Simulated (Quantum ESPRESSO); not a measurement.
**Workfunction calculation of PtSe$_{2}$ (part 1 of 2)**

The run: workfunction calculation of PtSe$_{2}$ (slab, 12 atoms in the cell). Method and program: Kohn-Sham DFT of a periodic cell, LDA, GBRV 1.5 LDA, no spin polarisation (Quantum ESPRESSO 7.5).

The structure derives from an entry of the Crystallography Open Database.

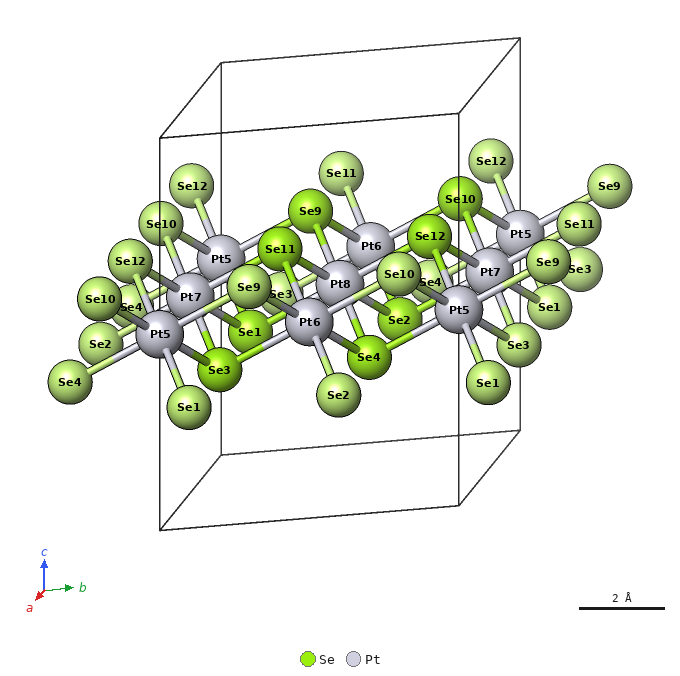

Fig. 1: The input geometry (ball-and-stick view of the cell of the calculation, with the vacuum cut short, seen slightly off an axis; neighbours outside the cell are drawn fainter; atoms are numbered from 1 in the order of the input). An atom can appear more than once, as a periodic image.

## Input
```
&CONTROL
  calculation = 'scf'
  prefix = 'pwscf'
  outdir = './tmp'
  pseudo_dir = './pseudo'
  tprnfor = .true.
  disk_io = 'low'
  tefield = .true.
  dipfield = .true.
/
&SYSTEM
  ibrav = 0
  celldm(1) = 8
  nat = 12
  ntyp = 2
  ecutwfc = 40
  ecutrho = 200
  nbnd = 72
  occupations = 'smearing'
  smearing = 'gaussian'
  degauss = 0.01469973
  edir = 3
  emaxpos = 0.9052
  eopreg = 0.0462
  eamp = 0
/
&ELECTRONS
  conv_thr = 1.2d-08
  electron_maxstep = 150
  mixing_beta = 0.3
  mixing_mode = 'local-TF'
  tqr = .true.
/
ATOMIC_SPECIES
Se    78.9710 se_lda_v1.uspp.F.UPF
Pt   195.0840 pt_lda_v1.4.uspp.F.UPF
CELL_PARAMETERS alat
  1.7593353076587   0.0000000000000   0.0000000000000
 -0.8796676538293   1.5236290702110   0.0000000000000
  0.0000000000000   0.0000000000000   5.1095832252225
ATOMIC_POSITIONS crystal
Se     0.3333332600    0.1666666100    0.3698395800
Se     0.3333333700    0.6666667400    0.3698395800
Se     0.8333333200    0.1666666100    0.3698395800
Se     0.8333334200    0.6666667400    0.3698395800
Pt     0.0000000000    0.0000000000    0.4283435800
Pt     0.0000000300    0.4999999800    0.4283435800
Pt     0.5000000500    0.0000000000    0.4283435800
Pt     0.4999999500    0.4999999800    0.4283435800
Se     0.1666666900    0.3333333700    0.4868475800
Se     0.1666667200    0.8333333500    0.4868475800
Se     0.6666667400    0.3333333700    0.4868475800
Se     0.6666666400    0.8333333500    0.4868475800
K_POINTS automatic
3 3 1 0 0 0
```

## File pp_density.in
```
&INPUTPP
  prefix = 'pwscf'
  outdir = './tmp'
  filplot = 'density.dat'
  plot_num = 0
/
&PLOT
  nfile = 1
  filepp(1) = 'density.dat'
  iflag = 3
  output_format = 6
  fileout = 'density.cube'
/
```

## File pp_potential.in
```
&INPUTPP
  prefix = 'pwscf'
  outdir = './tmp'
  filplot = 'potential.dat'
  plot_num = 11
/
&PLOT
  nfile = 1
  filepp(1) = 'potential.dat'
  iflag = 3
  output_format = 6
  fileout = 'potential.cube'
/
```

Launch command:
```bash
OMP_NUM_THREADS=1 mpirun -n 4 pw.x -in pw.in > pw.out
OMP_NUM_THREADS=1 mpirun -n 1 pp.x -in pp_density.in > pp_density.out
OMP_NUM_THREADS=1 mpirun -n 1 pp.x -in pp_potential.in > pp_potential.out
```

## What the program printed
```
This program is part of the open-source Quantum ESPRESSO suite
     for quantum simulation of materials; please cite
         "P. Giannozzi et al., J. Phys.:Condens. Matter 21 395502 (2009);
         "P. Giannozzi et al., J. Phys.:Condens. Matter 29 465901 (2017);
         "P. Giannozzi et al., J. Chem. Phys. 152 154105 (2020);
          URL
     in publications or presentations arising from this work. More details at

     Presently no symmetry can be used with electric field

     Found identity + (  0.0000 -0.5000  0.0000) symmetry
     This is a supercell, fractional translations are disabled

     Subspace diagonalization in iterative solution of the eigenvalue problem:
     a serial algorithm will be used

     --------------------
     sticks:   dense  smooth     PW     G-vecs:    dense   smooth      PW
     Min         680     546    148                83755    59894    8599
     Max         682     547    149                83762    59900    8607
     Sum        2725    2185    595               335033   239589   34413

     Using Slab Decomposition

     bravais-lattice index     =            0
     lattice parameter (alat)  =       8.0000  a.u.
     unit-cell volume          =    7012.6685 (a.u.)^3
     number of atoms/cell      =           12
     number of atomic types    =            2
     number of electrons       =       112.00
     number of Kohn-Sham states=           72
     kinetic-energy cutoff     =      40.0000  Ry
     charge density cutoff     =     200.0000  Ry
     scf convergence threshold =      1.2E-08
     mixing beta               =       0.3000
     number of iterations used =            8  local-TF  mixing
     Exchange-correlation=  SLA  PZ   NOGX NOGC
                           (   1   1   0   0   0   0   0)

     celldm(1)=   8.000000  celldm(2)=   0.000000  celldm(3)=   0.000000
     celldm(4)=   0.000000  celldm(5)=   0.000000  celldm(6)=   0.000000

     crystal axes: (cart. coord. in units of alat)
               a(1) = (   1.759335   0.000000   0.000000 )
               a(2) = (  -0.879668   1.523629   0.000000 )
               a(3) = (   0.000000   0.000000   5.109583 )

     reciprocal axes: (cart. coord. in units 2 pi/alat)
               b(1) = (  0.568396  0.328164 -0.000000 )
               b(2) = (  0.000000  0.656328  0.000000 )
               b(3) = (  0.000000 -0.000000  0.195711 )

     PseudoPot. # 1 for Se read from file:
     se_lda_v1.uspp.F.UPF
     Pseudo is Ultrasoft + core correction, Zval =  6.0
     Generated by new atomic code, or converted to UPF format
     Using radial grid of  877 points,  6 beta functions with:
                l(1) =   0
                l(2) =   0
                l(3) =   1
                l(4) =   1
                l(5) =   2
                l(6) =   2
     Q(r) pseudized with  8 coefficients,  rinner =    1.300   1.300   1.300
                                                       1.300   1.300

     PseudoPot. # 2 for Pt read from file:
     pt_lda_v1.4.uspp.F.UPF
     Pseudo is Ultrasoft + core correction, Zval = 16.0
     Generated by new atomic code, or converted to UPF format
     Using radial grid of  985 points,  6 beta functions with:
                l(1) =   0
                l(2) =   0
                l(3) =   1
                l(4) =   1
                l(5) =   2
                l(6) =   2
     Q(r) pseudized with  8 coefficients,  rinner =    1.300   1.300   1.300
                                                       1.300   1.300

     atomic species   valence    mass     pseudopotential
     Se                6.00    78.97100     Se( 1.00)
     Pt               16.00   195.08400     Pt( 1.00)

     No symmetry found

   Cartesian axes

     site n.     atom                  positions (alat units)
         1        Se     tau(   1) = (   0.4398337   0.2539381   1.8897261  )
         2        Se     tau(   2) = (   0.0000000   1.0157528   1.8897261  )
         3        Se     tau(   3) = (   1.3195015   0.2539381   1.8897261  )
         4        Se     tau(   4) = (   0.8796677   1.0157528   1.8897261  )
         5        Pt     tau(   5) = (   0.0000000   0.0000000   2.1886572  )
         6        Pt     tau(   6) = (  -0.4398338   0.7618145   2.1886572  )
         7        Pt     tau(   7) = (   0.8796677   0.0000000   2.1886572  )
         8        Pt     tau(   8) = (   0.4398338   0.7618145   2.1886572  )
         9        Se     tau(   9) = (   0.0000000   0.5078764   2.4875882  )
        10        Se     tau(  10) = (  -0.4398337   1.2696909   2.4875882  )
        11        Se     tau(  11) = (   0.8796678   0.5078764   2.4875882  )
        12        Se     tau(  12) = (   0.4398338   1.2696909   2.4875882  )

     number of k points=     5  Gaussian smearing, width (Ry)=  0.0147
                       cart. coord. in units 2pi/alat
        k(    1) = (   0.0000000   0.0000000   0.0000000), wk =   0.2222222
        k(    2) = (   0.0000000   0.2187759   0.0000000), wk =   0.4444444
        k(    3) = (   0.1894655   0.1093880   0.0000000), wk =   0.4444444
        k(    4) = (   0.1894655   0.3281639   0.0000000), wk =   0.4444444
        k(    5) = (   0.1894655  -0.1093880   0.0000000), wk =   0.4444444

     Dense  grid:   335033 G-vectors     FFT dimensions: (  64,  64, 192)

     Smooth grid:   239589 G-vectors     FFT dimensions: (  60,  60, 180)
     Real space treatment of Q(r)

     Initializing real-space augmentation for DENSE grid
     Message from routine real_space_q:
     integrated real space q too different from target q
     Largest difference:   0.000445 for atom type # 1

     Initial potential from superposition of free atoms

     starting charge     109.9995, renormalised to     112.0000

     negative rho (up, down):  7.160E-01 0.000E+00

     Adding external electric field

     Computed dipole along edir(3) :
        Dipole               -0.0000 Ry au,         -0.0000 Debye
        Dipole field         -0.0000 Ry au,

        Potential amp.        0.0000 Ry
        Total length         38.9882 bohr

     Starting wfcs are   80 randomized atomic wfcs

     Self-consistent Calculation

     iteration #  1     ecut=    40.00 Ry     beta= 0.30
     Davidson diagonalization with overlap
     ethr =  1.00E-02,  avg # of iterations =  5.2

     negative rho (up, down):  6.752E-01 0.000E+00

     Adding external electric field

     Computed dipole along edir(3) :
        Dipole               -0.0001 Ry au,         -0.0002 Debye
        Dipole field         -0.0000 Ry au,

        Potential amp.        0.0000 Ry
        Total length         38.9882 bohr

     total energy              =   -1189.41533089 Ry
     estimated scf accuracy    <       7.65233624 Ry

     iteration #  2     ecut=    40.00 Ry     beta= 0.30
     Davidson diagonalization with overlap
     ethr =  6.83E-03,  avg # of iterations =  1.0

     negative rho (up, down):  6.445E-01 0.000E+00

     Adding external electric field

     Computed dipole along edir(3) :
        Dipole               -0.0001 Ry au,         -0.0003 Debye
        Dipole field         -0.0000 Ry au,

        Potential amp.        0.0000 Ry
        Total length         38.9882 bohr

     total energy              =   -1188.33798665 Ry
     estimated scf accuracy    <       3.11796291 Ry

     iteration #  3     ecut=    40.00 Ry     beta= 0.30
     Davidson diagonalization with overlap
     ethr =  2.78E-03,  avg # of iterations =  2.0

     negative rho (up, down):  6.725E-01 0.000E+00

     Adding external electric field

     Computed dipole along edir(3) :
        Dipole               -0.0001 Ry au,         -0.0003 Debye
        Dipole field         -0.0000 Ry au,

        Potential amp.        0.0000 Ry
        Total length         38.9882 bohr

     total energy              =   -1188.96995626 Ry
     estimated scf accuracy    <       0.15039158 Ry

     iteration #  4     ecut=    40.00 Ry     beta= 0.30
     Davidson diagonalization with overlap
     ethr =  1.34E-04,  avg # of iterations =  7.6

     negative rho (up, down):  7.021E-01 0.000E+00

     Adding external electric field

     Computed dipole along edir(3) :
        Dipole               -0.0001 Ry au,         -0.0003 Debye
        Dipole field         -0.0000 Ry au,

        Potential amp.        0.0000 Ry
        Total length         38.9882 bohr

     total energy              =   -1189.00782722 Ry
     estimated scf accuracy    <       0.06087761 Ry

     iteration #  5     ecut=    40.00 Ry     beta= 0.30
     Davidson diagonalization with overlap
     ethr =  5.44E-05,  avg # of iterations =  1.8

     negative rho (up, down):  6.969E-01 0.000E+00

     Adding external electric field

     Computed dipole along edir(3) :
        Dipole               -0.0001 Ry au,         -0.0002 Debye
        Dipole field         -0.0000 Ry au,

        Potential amp.        0.0000 Ry
        Total length         38.9882 bohr

     total energy              =   -1189.00335055 Ry
     estimated scf accuracy    <       0.02033344 Ry

     iteration #  6     ecut=    40.00 Ry     beta= 0.30
     Davidson diagonalization with overlap
     ethr =  1.82E-05,  avg # of iterations =  7.8

     negative rho (up, down):  6.947E-01 0.000E+00

     Adding external electric field

     Computed dipole along edir(3) :
        Dipole                0.0000 Ry au,          0.0001 Debye
        Dipole field          0.0000 Ry au,

        Potential amp.       -0.0000 Ry
        Total length         38.9882 bohr

     total energy              =   -1189.00646295 Ry
     estimated scf accuracy    <       0.00092173 Ry

     iteration #  7     ecut=    40.00 Ry     beta= 0.30
     Davidson diagonalization with overlap
     ethr =  8.23E-07,  avg # of iterations =  8.2

     negative rho (up, down):  6.940E-01 0.000E+00

     Adding external electric field

     Computed dipole along edir(3) :
        Dipole                0.0000 Ry au,          0.0001 Debye
        Dipole field          0.0000 Ry au,

        Potential amp.       -0.0000 Ry
        Total length         38.9882 bohr

     total energy              =   -1189.00660066 Ry
     estimated scf accuracy    <       0.00045938 Ry

     iteration #  8     ecut=    40.00 Ry     beta= 0.30
     Davidson diagonalization with overlap
     ethr =  4.10E-07,  avg # of iterations =  3.0

     negative rho (up, down):  6.771E-01 0.000E+00

     Adding external electric field

     Computed dipole along edir(3) :
        Dipole               -0.0001 Ry au,         -0.0004 Debye
        Dipole field         -0.0000 Ry au,

        Potential amp.        0.0000 Ry
        Total length         38.9882 bohr

     total energy              =   -1189.00615221 Ry
     estimated scf accuracy    <       0.00059577 Ry

     iteration #  9     ecut=    40.00 Ry     beta= 0.30
     Davidson diagonalization with overlap
     ethr =  4.10E-07,  avg # of iterations = 11.8

     negative rho (up, down):  6.744E-01 0.000E+00

     Adding external electric field

     Computed dipole along edir(3) :
        Dipole               -0.0001 Ry au,         -0.0002 Debye
        Dipole field         -0.0000 Ry au,

        Potential amp.        0.0000 Ry
        Total length         38.9882 bohr

     total energy              =   -1189.00610911 Ry
     estimated scf accuracy    <       0.00005373 Ry

     iteration # 10     ecut=    40.00 Ry     beta= 0.30
     Davidson diagonalization with overlap
     ethr =  4.80E-08,  avg # of iterations =  5.2

     negative rho (up, down):  6.701E-01 0.000E+00

     Adding external electric field

     Computed dipole along edir(3) :
        Dipole                0.0001 Ry au,          0.0002 Debye
        Dipole field          0.0000 Ry au,

        Potential amp.       -0.0000 Ry
        Total length         38.9882 bohr

     total energy              =   -1189.00605462 Ry
     estimated scf accuracy    <       0.00003208 Ry

     iteration # 11     ecut=    40.00 Ry     beta= 0.30
     Davidson diagonalization with overlap
     ethr =  2.86E-08,  avg # of iterations =  7.8
```

Time and hardware: the Quantum ESPRESSO run behind this took 1.7 min of wall time on 4 MPI ranks of Arm Neoverse V2. The host was shared with other jobs.
